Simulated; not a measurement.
# Structure of KNbF₆

KNbF₆, tetragonal, space group P4₂/mcm (No. 132), a = 5.280 Å and c = 9.811 Å. Cell and atoms were relaxed with PBEsol.

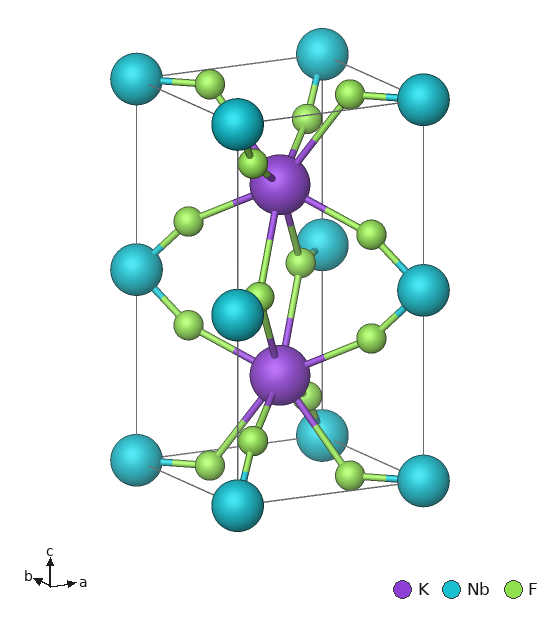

The picture shows more atoms than one cell owns: a corner is shared by eight cells, an edge by four and a face by two. That gives:

| element | place | drawn | share of each | atoms |
| --- | --- | --- | --- | --- |
| K | inside | 2 | 1 | 2 |
| Nb | at a corner | 8 | 1/8 | 1 |
| Nb | on an edge | 4 | 1/4 | 1 |
| F | on a face | 4 | 1/2 | 2 |
| F | inside | 10 | 1 | 10 |

So the cell holds 2 K, 2 Nb and 12 F, which is two formula units of KNbF₆.

Its volume is 273.48 Å³ and the atoms in it weigh 491.99 u, so the density is 491.99 × 1.6605 / 273.48 = 2.99 g/cm³.

The run says nothing on whether this crystal structure is the stable one.

Measured cost: 2.2 min on 1 thread of Arm Neoverse V2, shared host (cell relaxation, PBEsol, KNbF6, 16 atoms, k-mesh 5×5×3, cutoff 420 eV).
